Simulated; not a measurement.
# Geometry relaxation of Ti2O (part 1 of 2)

The run: geometry relaxation of Ti2O (3 atoms in the cell). Method and program: DFT PBE, scalar-relativistic, plane waves, PAW, spin-polarised.

The structure derives from an entry of the Crystallography Open Database.

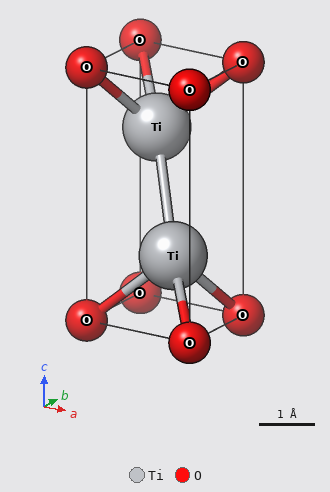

The starting structure (ball-and-stick view of the cell of the calculation, seen slightly off an axis). An atom can appear more than once, as a periodic image.

Input:
```yaml
crystal:
  lattice:
    - [2.919397552, 0.0, 0.0]
    - [-1.459698776, 2.5282724438, 0.0]
    - [0.0, 0.0, 4.7129992383]
  atoms:
    - { symbol: Ti, position: [0.6666666667, 0.3333333333, 0.27874], spin: 0.05 }
    - { symbol: Ti, position: [0.3333333333, 0.6666666667, 0.72126], spin: 0.05 }
    - { symbol: O, position: [0.0, 0.0, 0.0] }
basis:
  ecutwfc: 420
  ecutrho_ratio: 4
kpoints:
  mp_grid: { grid: [14, 14, 8] }
hamiltonian:
  xc: pbe
scf:
  occupations: { method: gaussian, width: 0.05 }
  lower_state_search: "off"
output:
  forces: true
  stress: true
  eigenvalues: true
  populations: true
magnetization:
  spin_polarized: true
relax:
  f_tol: 0.02
  max_steps: 40
  cell: { stress_tol: 0.2, fix: [volume] }
checkpoint:
  read: start.run
  write: ck
  compress: false
  write_wavefunctions: false
  write_every: 100000
```

Hardware: 4 threads of Intel Xeon (Granite Rapids), 32 GiB of memory available, shared host.

Command:
```bash
dft run input.yaml --threads 4 --pin off --max-ram 9216MiB --backend cpu --events-out ev --progress --plain --runs-dir out
```

Output:
```
Warning: checkpoint.read: spin seed differs: saved 47c709c548b4…, current 4bb98c82a5b2…; the loaded state replaces the seed-built initial guess (but the starting_ns of a DFT+U solve that opens without the state's occupation matrices), so the run may converge into the producing seed's basin, or, where the symmetry group that follows from this deck's starting moments and starting_ns does not hold the saved magnetisation, lose that magnetisation at its first build. Where atoms have moved since the state was saved, this difference can also decide whether moments are moved with them. A self-consistent run of this deck without the state starts from its starting moments and, under a DFT+U term, its starting_ns
Engine: dft, x86_64-unknown-linux-gnu
Pseudopotentials: kind: paw
Pseudopotential: Ti, paw, valence charge 12, recommended cutoff 420 eV (normal), Ti.paw
Pseudopotential: O, paw, valence charge 6, recommended cutoff 420 eV (normal), O.paw
Functional definition: PBE
  parameter kappa = 0.804
  parameter beta = 0.06672455060314922
  exchange = pbe_x(kappa = kappa, mu = beta*pi^2/3)
  correlation = pbe_c(beta = beta)
Crystal: 3 atoms, lattice volume = 34.787 Å³
Basis set: ecut = 420 eV, 687 PW (Γ), exchange–correlation on 40×40×64 points (8 copies of the dense FFT grid, shifted against one another)
Bands: 20, of which v1, the nominal top of the filled ones, is band 15 counted from 1 (14 counted from 0)
Symmetry: 12 space group operations
Space group: P-3m1 (ITA 164), of the structure as read, at distance tolerance 3.3e-5 Å
Magnetic group: BNS 164.85 (UNI 1315), of the structure as read, at distance tolerance 3.3e-5 Å
k-points: 168 of 1568
Non-local potential: Ti, projectors of the file, l = 0: 3, l = 1: 2, l = 2: 3, l = 3: 1
Non-local potential: O, projectors of the file, l = 0: 2, l = 1: 2, l = 2: 1
PAW form: soft (Blöchl's): semilocal exchange-correlation on the pseudo side does not see the compensation charge
PAW one-centre angular grid: Ti, 590 points (default); XC on 64 Gauss nodes
PAW one-centre angular grid: O, 110 points (default); XC on 64 Gauss nodes
Initial density: read from a saved state, or passed on in memory by an earlier SCF of this step, an earlier step, the calling program or the single point that the run made first
Stability of the state it starts from, as read at its close in the collinear treatment: not read negative (Ritz values of 1 − χ₀K, real part plus size of imaginary part, from 0.67 to 0.73, by its mixing steps under the symmetry group of the SCF that read it); its run was given moments
Starting moments: Σ|m| = 0.1 μB on 2 of 3 sites; this step starts from the density that it was given
Initial wavefunctions: pseudopotential atomic-orbital guess
Functional: x = pbe(κ = 0.804, μ = 0.2195149727645171), c = pbe(β = 0.06672455060314922)
iter 1 solved again at ethr=2.63e-9 eV; its pass at ethr=3.10e-3 eV (dr2=7.89e-7 eV) is discarded
SCF iter   1: F=—  HF=-5569.572515 eV  |F-HF|=—  |Δ(HF+E_count)|=         —  Δρ=1.29e-7 (↑1.13e-7 ↓1.29e-7)  dr2=7.73e-12  dr2_m=3.21e-12  M=0.000 μB ∫|m|=0.000 μB  β_m=0.30  ethr=2.63e-9  ⟨swp⟩=3.0  Hψ=44805  notcnv=0
preconditioner: auto → none  [metal: Δε(μ)=0.019 eV  Ē_g=8.352 eV  σ=0.050 eV  W_gap=0.21  n_scr=8 (ndim 8)  ℏωp=23.6 eV  f_vac=0.000  D(μ)=0.80/eV (n_scr^D=2)]
SCF iter   2: F=-5569.572515 eV  HF=-5569.572515 eV  |F-HF|=0.00e0  |Δ(HF+E_count)|=  1.52e-10  Δρ=1.11e-7 (↑1.11e-7 ↓7.56e-8)  dr2=3.23e-12  dr2_m=2.05e-12  M=0.000 μB ∫|m|=0.000 μB  ethr=1.00e-12  ⟨swp⟩=3.0  Hψ=16806  notcnv=0
WARN: the starting moments were not kept: the SCF closed with an absolute magnetisation of 2.1e-6 μB, where they sum to 0.1 μB in size (2 sites). That is at most 0.1 of that sum. Measured as dr2_m measures the in/out step, that magnetisation stands 5.5e-13 eV from none, at or under the dr2_threshold of 1.0e-7 eV: it is no larger than a step whose dr2_m would equal this threshold. The system may hold no moment; this SCF shows only that its start led to no more than that. This SCF took its magnetisation from a saved state (the deck's checkpoint.read, a session's seed or a resume), or from the single point or search that the run made first, and not from the starting moments. Where the run's atoms have moved since that state, how it is taken is a key of its own (checkpoint.density_extrapolation: follow_atoms, where typed, takes the whole of its magnetisation to them with its atoms, but for some exceptions; the density_extrapolation keyword of a session's seed is the same key). To be rid of a resumed run's state, run its deck in a fresh run directory. To be rid of the state of a single point that the run made first, give starting moments in the input or, where a deck that gives them still makes one, type scf.lower_state_search: off. To try another start, run it without that state.
SCF 1 converged in 2 iterations: F = -5569.572515 eV  dr2 = 3.23e-12
  greatest PAW one-centre occupation: 0.999 electrons in one spin orbital (limit 2), on the Ti atom at site 1 (counted from 0), in its partial waves of l = 0
relax step   1: F+E_penalty+E_count = -5569.57251467 eV  Δ(F+E_penalty+E_count) = +0.000e0 eV  max|allowed force component| = 1.099e0 eV/Å  Δτ_max = 0.0000 Å  P = +11.892 GPa  Ω = 34.787 Å³  fix = [volume]  reactions: volume +11.892 GPa  (2 SCF iters, dr2 threshold 1.00e-7 eV, accepted)
Basis set: ecut = 420 eV, 701 PW (Γ), exchange–correlation on 40×40×64 points (8 copies of the dense FFT grid, shifted against one another)
Initial density: handed on by an earlier stage of this run
Initial wavefunctions: those handed on with the density
iter 1 solved again at ethr=2.78e-4 eV; its pass at ethr=3.10e-3 eV (dr2=8.34e-2 eV) is discarded
SCF iter   1: F=—  HF=-5569.625364 eV  |F-HF|=—  |Δ(HF+E_count)|=         —  Δρ=5.23e-3 (↑5.11e-3 ↓5.23e-3)  dr2=8.42e-2  dr2_m=2.36e-5  M=-0.000 μB ∫|m|=0.001 μB  β_m=0.30  ethr=2.78e-4  ⟨swp⟩=1.0  Hψ=44642  notcnv=0
preconditioner: auto → Kerker (q_TF=auto, 2.662 Å⁻¹)  [metal: Δε(μ)=0.025 eV  Ē_g=8.585 eV  σ=0.050 eV  W_gap=0.26  n_scr=10 (ndim 8)  ℏωp=23.6 eV  f_vac=0.000  D(μ)=1.45/eV (n_scr^D=10)]
spin=Collinear: Kerker preconditioning applied to the charge; magnetization (m = ρ↑ − ρ↓) channel mixes plain (no charge-response kernel on spin).
SCF iter   2: F=—  HF=-5569.617511 eV  |F-HF|=—  |Δ(HF+E_count)|=   7.85e-3  Δρ=3.48e-3 (↑3.39e-3 ↓3.48e-3)  dr2=4.70e-2  dr2_m=1.25e-5  M=-0.000 μB ∫|m|=0.001 μB  β_m=0.60  ethr=2.78e-4  ⟨swp⟩=1.1  Hψ=6757  notcnv=0
SCF iter   3: F=—  HF=-5569.607133 eV  |F-HF|=—  |Δ(HF+E_count)|=   1.04e-2  Δρ=1.33e-3 (↑1.33e-3 ↓1.33e-3)  dr2=8.40e-3  dr2_m=2.01e-7  M=-0.000 μB ∫|m|=0.000 μB  β_m=0.61  ethr=1.57e-4  ⟨swp⟩=2.0  Hψ=9398  notcnv=0
SCF iter   4: F=—  HF=-5569.604935 eV  |F-HF|=—  |Δ(HF+E_count)|=   2.20e-3  Δρ=5.25e-4 (↑5.07e-4 ↓5.25e-4)  dr2=3.56e-4  dr2_m=3.32e-7  M=-0.000 μB ∫|m|=0.000 μB  β_m=0.81  ethr=2.80e-5  ⟨swp⟩=2.0  Hψ=9223  notcnv=0
SCF iter   5: F=—  HF=-5569.604886 eV  |F-HF|=—  |Δ(HF+E_count)|=   4.92e-5  Δρ=1.34e-4 (↑1.33e-4 ↓1.34e-4)  dr2=2.24e-5  dr2_m=2.58e-9  M=-0.000 μB ∫|m|=0.000 μB  β_m=0.85  ethr=1.19e-6  ⟨swp⟩=1.9  Hψ=10313  notcnv=0
SCF iter   6: F=—  HF=-5569.604884 eV  |F-HF|=—  |Δ(HF+E_count)|=   2.16e-6  Δρ=3.39e-5 (↑3.31e-5 ↓3.39e-5)  dr2=1.34e-6  dr2_m=7.07e-10  M=0.000 μB ∫|m|=0.000 μB  β_m=0.93  ethr=7.47e-8  ⟨swp⟩=2.6  Hψ=10386  notcnv=0
SCF iter   7: F=-5569.604884 eV  HF=-5569.604884 eV  |F-HF|=2.04e-8  |Δ(HF+E_count)|=   3.78e-8  Δρ=7.85e-6 (↑7.76e-6 ↓7.85e-6)  dr2=6.34e-8  dr2_m=4.80e-12  M=0.000 μB ∫|m|=0.000 μB  ethr=1.00e-9  ⟨swp⟩=6.1  Hψ=27191  notcnv=0
the starting moments were not kept: the SCF closed with an absolute magnetisation of 1.3e-6 μB, where they sum to 0.1 μB in size (2 sites). That is at most 0.1 of that sum. Measured as dr2_m measures the in/out step, that magnetisation stands 3.3e-13 eV from none, at or under the dr2_threshold of 3.0e-7 eV: it is no larger than a step whose dr2_m would equal this threshold.
SCF 2 converged in 7 iterations: F = -5569.604884 eV  dr2 = 6.34e-8
relax step   2: F+E_penalty+E_count = -5569.60488361 eV  Δ(F+E_penalty+E_count) = -3.237e-2 eV  max|allowed force component| = 8.335e-2 eV/Å  Δτ_max = 0.0442 Å  P = +12.122 GPa  Ω = 34.787 Å³  fix = [volume]  reactions: volume +12.122 GPa  (7 SCF iters, dr2 threshold 3.00e-7 eV, accepted)
iter 1 solved again at ethr=8.29e-6 eV; its pass at ethr=3.10e-3 eV (dr2=2.49e-3 eV) is discarded
SCF iter   1: F=—  HF=-5569.625940 eV  |F-HF|=—  |Δ(HF+E_count)|=         —  Δρ=1.52e-3 (↑1.47e-3 ↓1.52e-3)  dr2=2.60e-3  dr2_m=5.45e-7  M=0.000 μB ∫|m|=0.000 μB  β_m=0.30  ethr=8.29e-6  ⟨swp⟩=1.8  Hψ=42832  notcnv=0
preconditioner: auto → Kerker (q_TF=auto, 2.662 Å⁻¹)  [metal: Δε(μ)=0.000 eV  Ē_g=8.481 eV  σ=0.050 eV  W_gap=0.00  n_scr=10 (ndim 8)  ℏωp=23.6 eV  f_vac=0.000  D(μ)=1.25/eV (n_scr^D=8)]
spin=Collinear: Kerker preconditioning applied to the charge; magnetization (m = ρ↑ − ρ↓) channel mixes plain (no charge-response kernel on spin).
SCF iter   2: F=—  HF=-5569.625564 eV  |F-HF|=—  |Δ(HF+E_count)|=   3.76e-4  Δρ=1.08e-3 (↑1.04e-3 ↓1.08e-3)  dr2=1.38e-3  dr2_m=3.05e-7  M=0.000 μB ∫|m|=0.000 μB  β_m=0.65  ethr=8.29e-6  ⟨swp⟩=1.0  Hψ=6720  notcnv=0
SCF iter   3: F=—  HF=-5569.625169 eV  |F-HF|=—  |Δ(HF+E_count)|=   3.95e-4  Δρ=3.09e-4 (↑3.06e-4 ↓3.09e-4)  dr2=1.23e-4  dr2_m=6.30e-9  M=0.000 μB ∫|m|=0.000 μB  β_m=0.63  ethr=4.61e-6  ⟨swp⟩=2.5  Hψ=9633  notcnv=0
SCF iter   4: F=—  HF=-5569.625140 eV  |F-HF|=—  |Δ(HF+E_count)|=   2.93e-5  Δρ=9.78e-5 (↑9.71e-5 ↓9.78e-5)  dr2=1.23e-5  dr2_m=3.37e-10  M=0.000 μB ∫|m|=0.000 μB  β_m=0.77  ethr=4.12e-7  ⟨swp⟩=2.0  Hψ=8414  notcnv=0
SCF iter   5: F=—  HF=-5569.625138 eV  |F-HF|=—  |Δ(HF+E_count)|=   1.48e-6  Δρ=2.58e-5 (↑2.57e-5 ↓2.58e-5)  dr2=1.17e-6  dr2_m=1.11e-10  M=0.000 μB ∫|m|=0.000 μB  β_m=0.89  ethr=4.11e-8  ⟨swp⟩=1.9  Hψ=8674  notcnv=0
SCF iter   6: F=-5569.625138 eV  HF=-5569.625138 eV  |F-HF|=6.34e-8  |Δ(HF+E_count)|=   2.33e-8  Δρ=4.53e-6 (↑4.52e-6 ↓4.53e-6)  dr2=8.45e-8  dr2_m=4.79e-13  M=0.000 μB ∫|m|=0.000 μB  ethr=1.00e-9  ⟨swp⟩=5.1  Hψ=25495  notcnv=0
the starting moments were not kept: the SCF closed with an absolute magnetisation of 7.2e-7 μB, where they sum to 0.1 μB in size (2 sites). That is at most 0.1 of that sum. Measured as dr2_m measures the in/out step, that magnetisation stands 7.7e-14 eV from none, at or under the dr2_threshold of 3.0e-7 eV: it is no larger than a step whose dr2_m would equal this threshold.
SCF 3 converged in 6 iterations: F = -5569.625138 eV  dr2 = 8.45e-8
relax step   3: F+E_penalty+E_count = -5569.62513819 eV  Δ(F+E_penalty+E_count) = -2.025e-2 eV  max|allowed force component| = 7.660e-2 eV/Å  Δτ_max = 0.0002 Å  P = +12.160 GPa  Ω = 34.787 Å³  fix = [volume]  reactions: volume +12.160 GPa  (6 SCF iters, dr2 threshold 3.00e-7 eV, accepted)
iter 1 solved again at ethr=9.35e-6 eV; its pass at ethr=3.10e-3 eV (dr2=2.80e-3 eV) is discarded
```

Cost: the PBE fixed-volume relaxation behind this (3 atoms in its input) took 11 s of wall time on 4 threads of Intel Xeon 6975P-C (Granite Rapids). The machine was shared, so the time is rough. The program was a development build.
